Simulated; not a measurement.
# C2H5BSi: single-point calculation

- system: C2H5BSi
- method: RHF-CCSD(T), frozen core/def2-TZVPP

The geometry comes from this level: PBE0-D4/def2-TZVP.

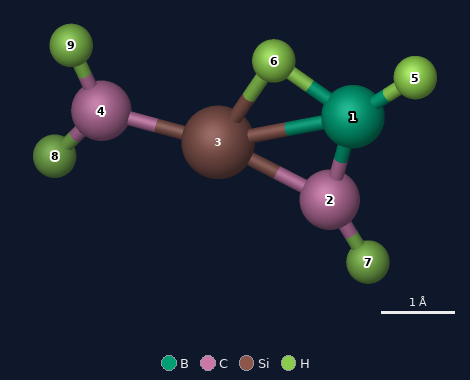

*The structure (ball-and-stick view, seen at a tilt; atoms are numbered from 1 in the order of the input).*

Bond lengths as drawn: B–C 1.44 Å, B–H 1.19 to 1.34 Å, B–Si 2.07 Å, C–H 1.08 Å, C–Si 1.69 to 1.73 Å and H–Si 1.66 Å.

### Input
```yaml
crystal:
  periodic: [false, false, false]
  atoms:
    - {symbol: B, position_ang: [0.102123, 1.406280, -0.854439]}
    - {symbol: C, position_ang: [0.052591, 0.138311, -1.544156]}
    - {symbol: Si, position_ang: [-0.026043, -0.425438, 0.092267]}
    - {symbol: C, position_ang: [-0.118225, -1.358629, 1.496387]}
    - {symbol: H, position_ang: [0.170911, 2.583000, -0.997184]}
    - {symbol: H, position_ang: [0.051440, 1.188304, 0.469730]}
    - {symbol: H, position_ang: [0.064723, -0.186158, -2.568985]}
    - {symbol: H, position_ang: [-0.175430, -2.437187, 1.427261]}
    - {symbol: H, position_ang: [-0.122090, -0.908481, 2.479119]}
basis:
  gaussian: {orbitals: def2-TZVPP}
correlation: {method: ccsd_t}
```

Run on 2 threads of Arm Neoverse V2, 23 GiB of memory available, shared host.

Launch command:
```bash
dft run in.yaml --threads 2 --pin off --events-out ev --progress --plain --max-ram 4352MiB
```

### What the program printed
```
Functional definition: HF
  name "HF"
  cite "Fock, Z. Phys. 61, 126 (1930) doi:10.1007/BF01340294"
  parent pbe
  exchange = exact_x
  correlation = 0
1194 factors; integrals over basis functions are off by at most 1.7e-3 eV
mean field evaluation 1: about -10667.5544 eV, gradient 3.9e1 eV
mean field evaluation 2: about -10667.7824 eV, gradient 3.9e1 eV
mean field evaluation 4: about -10671.9049 eV, gradient 3.6e0 eV
mean field evaluation 8: about -10671.9789 eV, gradient 3.1e-1 eV
mean field evaluation 16: about -10671.9799 eV, gradient 2.6e-6 eV
mean field -10671.97986780 eV, -392.1880264138 hartree, gradient 2.6e-6 eV, S^2 0.000000; 0 other end points of the search recorded, 0 dependent functions left out
8 core orbitals not correlated: weight in the atoms' cores, before any rotation towards them, 1.000 or more for the frozen orbitals, at most 0.000 for the correlated occupied ones
reference -10671.97986780 eV, -392.1880264138 hartree; 10, 10 occupied and 187, 187 virtual orbitals, 1194 factors
second order -14.97673894 eV of doubles, -0.00000000 eV of singles
cycle   1  -15.42137533 eV  change   -4.4e-1 eV  update   9.3e-2
cycle   2  -15.83740419 eV  change   -4.2e-1 eV  update   2.9e-2
cycle   3  -15.92510553 eV  change   -8.8e-2 eV  update   1.5e-2
cycle   4  -15.91854508 eV  change    6.6e-3 eV  update   4.4e-3
cycle   5  -15.91845221 eV  change    9.3e-5 eV  update   2.1e-3
cycle   6  -15.91866820 eV  change   -2.2e-4 eV  update   6.8e-4
cycle   7  -15.91857542 eV  change    9.3e-5 eV  update   2.6e-4
cycle   8  -15.91865551 eV  change   -8.0e-5 eV  update   9.3e-5
cycle   9  -15.91866962 eV  change   -1.4e-5 eV  update   2.9e-5
cycle  10  -15.91865184 eV  change    1.8e-5 eV  update   1.1e-5
```

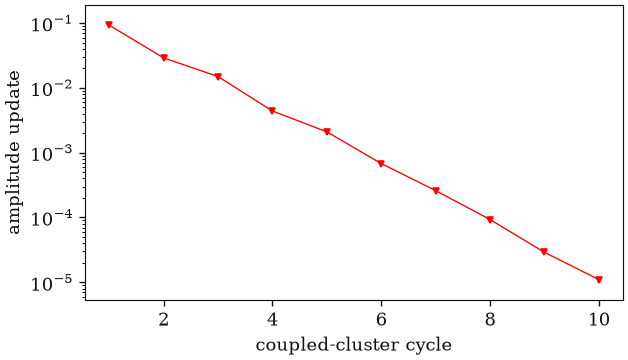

*Convergence of the coupled-cluster equations: amplitude update against the coupled-cluster cycle.*

The residual falls at every step.

```
perturbative correction -0.81348195 eV, -0.0298949104 hartree
Total energy: -10688.71200159 eV, -392.8029209892 hartree
```

### Results in brief

| quantity | value |
| --- | --- |
| outcome | converged |
| total energy | −10688.7120 eV |
| mean-field energy | −10671.9799 eV |
| CCSD correlation | −15.9187 eV |
| (T) correction | −0.8135 eV |
| T1 diagnostic | 0.015 |
| SCF solution under orbital rotations | stable |
| wall time | 51 s (CPU time 100 s) |
| peak memory | 2.6 GiB |
